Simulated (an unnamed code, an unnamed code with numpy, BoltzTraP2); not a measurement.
# Sr2HN: band edges, effective masses and transport, part 3 of 4

Wanted: the gap, valleys, effective masses and constant-relaxation-time transport of Sr2HN.

unnamed code; DFT PBEsol, scalar-relativistic, plane waves, PAW.

So far. Step 5 (Band mesh and path): The path shows an indirect gap of 1.75 eV (valence top between T and H2, conduction bottom at L). The least direct gap is 1.78 eV. Step 8 (Curvature at the band edges): The refined gap is 1.751 eV, 98 meV under the value on the ground-state mesh, which misses an extremum.

## (9) Transport from the interpolated bands

The bands are interpolated by star functions and summed on a fine mesh. With rigid bands and one relaxation time τ, the Seebeck coefficient is free of τ and the conductivities scale with it.

This step: DFT PBEsol, scalar-relativistic, plane waves, PAW (unnamed code with numpy post-processing).

This step gave:

| Item | Value |
| --- | --- |
| hole density-of-states mass at 300 K | 19.8 m_e, all valleys |
| electron density-of-states mass at 300 K | 1.48 m_e, all valleys; rough where light |
| gap used | 1.751 eV |

Rigid bands, constant relaxation time; rows that the mesh does not resolve are left out; y agrees with x. Transport, by row, the first 40 of 48 rows:

```
T (K)  doping (cm^-3, + holes)  mu - E_VBM (eV)  S x (uV/K)  S z (uV/K)  sigma/tau x (1/(Ω m s))  sigma/tau z (1/(Ω m s))  kappa_e/tau x (W/(m K s))  kappa_e/tau z (W/(m K s))  S² sigma/tau x (W/(m K² s))  S² sigma/tau z (W/(m K² s))  R_H, B along z (cm³/C)  Lorenz number (1e-8 V²/K²)  conductivity mass (m_e)  minority/majority carriers  mean S with tau ~ 1/DOS (uV/K)
  300                 -1.00e21            1.952       -59.7       -34.6                  3.49e19                  2.00e19                    2.55e14                    1.32e14                      1.24e11                      2.39e10                -0.00512                        2.39                    0.941                    3.60e-33                            -1.6
  300                 -3.00e20            1.848      -100.7       -87.2                  1.21e19                  8.77e18                    8.00e13                    5.22e13                      1.22e11                      6.67e10                 -0.0172                        2.15                    0.771                    6.60e-31                           -53.1
  300                 -1.00e20            1.789      -167.4        -157                  4.22e18                  3.28e18                    2.58e13                    1.82e13                      1.18e11                      8.08e10                 -0.0519                        1.98                    0.722                    1.90e-29                          -116.1
  300                 -3.00e19            1.746      -258.8      -249.1                  1.29e18                  1.03e18                    7.52e12                    5.44e12                      8.63e10                      6.38e10                  -0.175                        1.89                    0.704                    3.50e-28                          -203.6
  300                 -1.00e19            1.714      -349.6      -340.1                  4.32e17                  3.48e17                    2.48e12                    1.81e12                      5.27e10                      4.02e10                  -0.526                        1.86                    0.698                    3.60e-27                          -292.8
  300                 -3.00e18            1.681      -451.9      -442.5                  1.30e17                  1.05e17                    7.41e11                    5.41e11                      2.65e10                      2.05e10                   -1.76                        1.85                    0.696                    4.20e-26                          -394.5
  300                 -1.00e18            1.652      -546.2      -536.8                  4.33e16                  3.50e16                    2.47e11                    1.80e11                      1.29e10                      1.01e10                   -5.27                        1.85                    0.696                    3.90e-25                          -488.6
  300                 -1.00e17            1.593      -744.4        -735                  4.33e15                  3.50e15                    2.46e10                    1.80e10                       2.40e9                       1.89e9                   -52.7                        1.85                    0.696                    3.90e-23                          -686.8
  300                  1.00e17           0.2587        1059        1027                  4.13e14                  2.64e14                     1.70e9                     5.73e8                       4.63e8                       2.79e8                    51.5                        1.22                     7.76                    3.90e-23                            1002
  300                  1.00e18           0.1992       860.6         829                  4.13e15                  2.64e15                    1.70e10                     5.73e9                       3.06e9                       1.82e9                    5.15                        1.22                     7.76                    3.90e-25                           803.1
  300                  3.00e18           0.1708       765.9       734.3                  1.24e16                  7.92e15                    5.11e10                    1.72e10                       7.26e9                       4.27e9                    1.72                        1.22                     7.76                    4.30e-26                           708.5
  300                  1.00e19           0.1396       662.2       630.6                  4.12e16                  2.64e16                    1.70e11                    5.73e10                      1.81e10                      1.05e10                   0.515                        1.22                     7.76                    3.90e-27                           604.8
  300                  3.00e19           0.1112       567.6         536                  1.24e17                  7.91e16                    5.10e11                    1.72e11                      3.98e10                      2.27e10                   0.172                        1.22                     7.77                    4.30e-28                           510.4
  300                  1.00e20           0.0798       464.2       432.3                  4.11e17                  2.62e17                    1.70e12                    5.69e11                      8.85e10                      4.90e10                  0.0514                        1.22                      7.8                    3.90e-29                           407.4
  300                  3.00e20           0.0508       370.3       337.9                  1.22e18                  7.74e17                    5.07e12                    1.68e12                      1.67e11                      8.84e10                  0.0171                        1.23                     7.89                    4.20e-30                             315
  300                  1.00e21           0.0177       269.3         235                  3.93e18                  2.45e18                    1.66e13                    5.31e12                      2.85e11                      1.35e11                 0.00509                        1.25                      8.2                    3.50e-31                           219.2
  600                 -1.00e21            1.926      -116.9       -81.4                  3.22e19                  1.71e19                    4.24e14                    2.08e14                      4.39e11                      1.13e11                -0.00525                        2.16                     1.04                    4.40e-16                           -29.7
  600                 -3.00e20            1.817      -182.8      -152.5                  1.10e19                  7.09e18                    1.40e14                    7.20e13                      3.66e11                      1.65e11                 -0.0175                        2.02                    0.874                    1.20e-14                          -104.2
  600                 -1.00e20            1.741      -263.1      -235.9                  3.82e18                  2.62e18                    4.70e13                    2.49e13                      2.64e11                      1.46e11                 -0.0525                        1.93                    0.824                    1.60e-13                          -186.9
  600                 -3.00e19            1.672      -361.2      -335.4                  1.16e18                  8.18e17                    1.41e13                    7.56e12                      1.52e11                      9.20e10                  -0.175                         1.9                    0.807                    2.00e-12                          -285.6
  600                 -1.00e19            1.613      -454.3      -428.8                  3.89e17                  2.76e17                    4.69e12                    2.53e12                      8.03e10                      5.07e10                  -0.526                        1.88                    0.802                    1.90e-11                          -378.7
  600                 -3.00e18             1.55      -557.4      -532.1                  1.17e17                  8.30e16                    1.41e12                    7.59e11                      3.64e10                      2.35e10                   -1.75                        1.88                      0.8                    2.10e-10                          -481.9
  600                 -1.00e18            1.493      -651.9      -626.6                  3.90e16                  2.77e16                    4.69e11                    2.53e11                      1.66e10                      1.09e10                   -5.26                        1.88                      0.8                     1.90e-9                          -576.4
  600                 -1.00e17            1.374      -850.3        -825                  3.90e15                  2.77e15                    4.69e10                    2.53e10                       2.82e9                       1.89e9                   -52.6                        1.88                    0.799                     1.90e-7                          -774.7
  600                  1.00e17           0.5741        1136        1081                  3.09e14                  1.37e14                     2.52e9                     7.47e8                       3.98e8                       1.60e8                    98.7                        1.28                     11.2                     1.90e-7                               -
  600                  1.00e18           0.4551         937       882.8                  3.09e15                  1.37e15                    2.52e10                     7.44e9                       2.71e9                       1.07e9                    9.87                        1.28                     11.2                     1.90e-9                           945.4
  600                  3.00e18           0.3983       842.4       788.1                  9.26e15                  4.11e15                    7.55e10                    2.23e10                       6.57e9                       2.55e9                    3.29                        1.28                     11.2                    2.10e-10                           850.7
  600                  1.00e19            0.336       738.6       684.3                  3.09e16                  1.37e16                    2.52e11                    7.44e10                      1.68e10                       6.42e9                   0.987                        1.28                     11.2                    1.90e-11                             747
  600                  3.00e19           0.2792         644       589.7                  9.26e16                  4.11e16                    7.55e11                    2.23e11                      3.84e10                      1.43e10                   0.329                        1.28                     11.2                    2.10e-12                           652.4
  600                  1.00e20           0.2167       540.3       485.9                  3.08e17                  1.36e17                    2.52e12                    7.45e11                      9.00e10                      3.22e10                   0.099                        1.28                     11.2                    1.90e-13                           549.1
  600                  3.00e20           0.1594       445.8       391.2                  9.22e17                  4.06e17                    7.55e12                    2.24e12                      1.83e11                      6.21e10                  0.0333                        1.28                     11.3                    2.10e-14                           455.4
  600                  1.00e21           0.0953       342.8       287.2                  3.04e18                  1.31e18                    2.52e13                    7.53e12                      3.57e11                      1.08e11                  0.0102                        1.31                     11.4                    1.80e-15                           355.2
  900                 -1.00e21            1.888      -161.1      -130.9                  2.86e19                  1.44e19                    4.82e14                    2.63e14                      7.42e11                      2.47e11                -0.00542                         1.9                     1.18                    2.90e-10                             -67
  900                 -3.00e20            1.762      -243.2      -209.8                  9.54e18                  5.49e18                    1.62e14                    8.59e13                      5.64e11                      2.41e11                 -0.0181                        1.86                     1.03                     4.90e-9                          -151.1
  900                 -1.00e20            1.666      -329.9      -296.5                  3.30e18                  1.98e18                    5.59e13                    2.94e13                      3.59e11                      1.74e11                 -0.0542                        1.83                    0.986                     5.10e-8                          -239.1
  900                 -3.00e19            1.568      -430.6      -397.4                  1.00e18                  6.13e17                    1.70e13                    8.89e12                      1.86e11                      9.68e10                  -0.181                        1.82                    0.969                     6.00e-7                          -340.4
  900                 -1.00e19            1.481      -524.3      -491.2                  3.35e17                  2.06e17                    5.67e12                    2.97e12                      9.22e10                      4.97e10                  -0.542                        1.81                    0.964                     5.50e-6                          -434.3
  900                 -3.00e18            1.388      -627.7      -594.7                  1.01e17                  6.20e16                    1.70e12                    8.93e11                      3.97e10                      2.19e10                   -1.81                        1.81                    0.963                     6.10e-5                          -537.8
  900                 -1.00e18            1.302      -722.2      -689.2                  3.36e16                  2.07e16                    5.76e11                    3.00e11                      1.75e10                       9.83e9                   -5.42                        1.83                    0.962                     5.50e-4                          -632.3
  900                 -1.00e17            1.128      -906.4      -877.8                  3.55e15                  2.18e15                    1.33e11                    5.57e10                       2.92e9                       1.68e9                   -51.1                        3.86                        -                        0.05                          -825.9
```

Mean of the diagonal. The Seebeck coefficient by p-type doping:

| p-type doping (cm^-3) | 300 K (μV/K) | 600 K (μV/K) | 900 K (μV/K) |
| --- | --- | --- | --- |
| 1.0e17 | 1048 | 1117 | 194 |
| 1.0e18 | 850 | 919 | 936 |
| 3.0e18 | 755 | 824 | 857 |
| 1.0e19 | 652 | 720 | 756 |
| 3.0e19 | 557 | 626 | 661 |
| 1.0e20 | 454 | 522 | 557 |
| 3.0e20 | 360 | 428 | 463 |
| 1.0e21 | 258 | 324 | 359 |

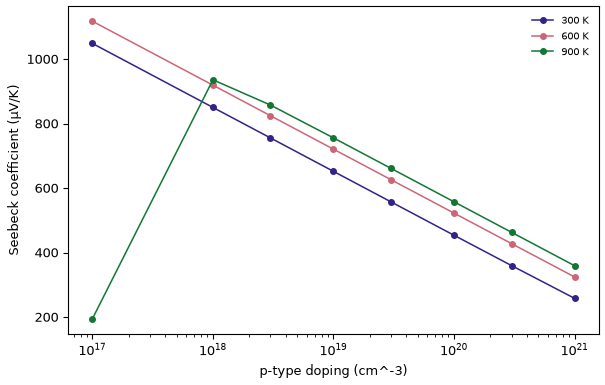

Seebeck coefficient against p-type doping.

The density of states has structure finer than the step of the table below, so its rows give means over 0.25 eV, whole bins alone (the curve runs from -1.5 to 3.24 eV). Peaks (eV: height): -0.720: 5.39, -0.080: 24.0, 2.260: 4.39.

The density of states by energy, zero at the valence-band maximum; means over each step:

```csv
energy (eV),density of states (states/eV/cell)
-1.25,0.744
-1.00,2.35
-0.75,4.08
-0.50,2.67
-0.25,6.90
0.00,7.13
0.25,0
0.50,0
0.75,0
1.00,0
1.25,0
1.50,0
1.75,0.120
2.00,1.20
2.25,3.08
2.50,2.12
2.75,2.87
3.00,2.92
```

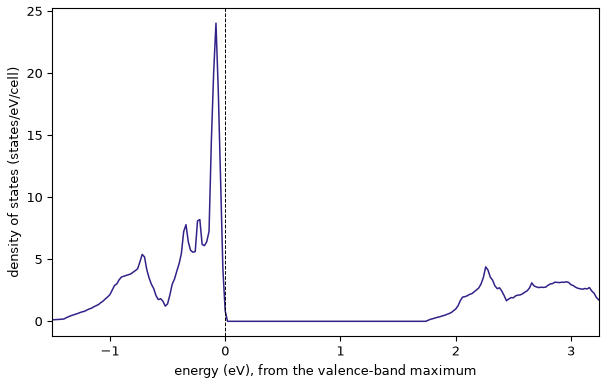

Density of states against energy.

Settings: bands on 18×18×18 points, 3245 star functions (5 a point), sums on 120×120×120; no shift of the gap.

The thermal density-of-states mass of electrons, 1.5 mₑ, agrees with 1.4 mₑ from the curvature and the valley count.

Wall times in the study that this comes from, which may hold more runs than are used here (unnamed code, PBEsol, Sr2HN, 4 atoms, cutoff 420 eV), all on 2 threads of Arm Neoverse V2, shared host:

| run | k-mesh | dense mesh | runs | wall time |
| --- | --- | --- | --- | --- |
| SCF | 6×6×6 | – | 1 | 1.2 s |
| cell relaxation | 9×9×9 | – | 2 | 6.4 to 27 s each |
| SCF, dense-mesh levels and bands, from a saved state | 9×9×9 | 18×18×18 | 1 | 18 s |
| SCF and states at listed k-points, from a saved state | 9×9×9 | – | 3 | 3.7 to 8.5 s each |

(Continued in part 4 of 4.)

[Launcher and loader lines and one remark on files are left out of these logs.]

[Logs are printed without paths, hosts, clocks, repeated set-up lines and the standing remarks that a program may print on its own settings, such as how far it seeks lower states.]

[Hosts, paths, dates, database ids (printed as entryN), source tags and the programs' standing remarks are cut or masked in the printed files.]
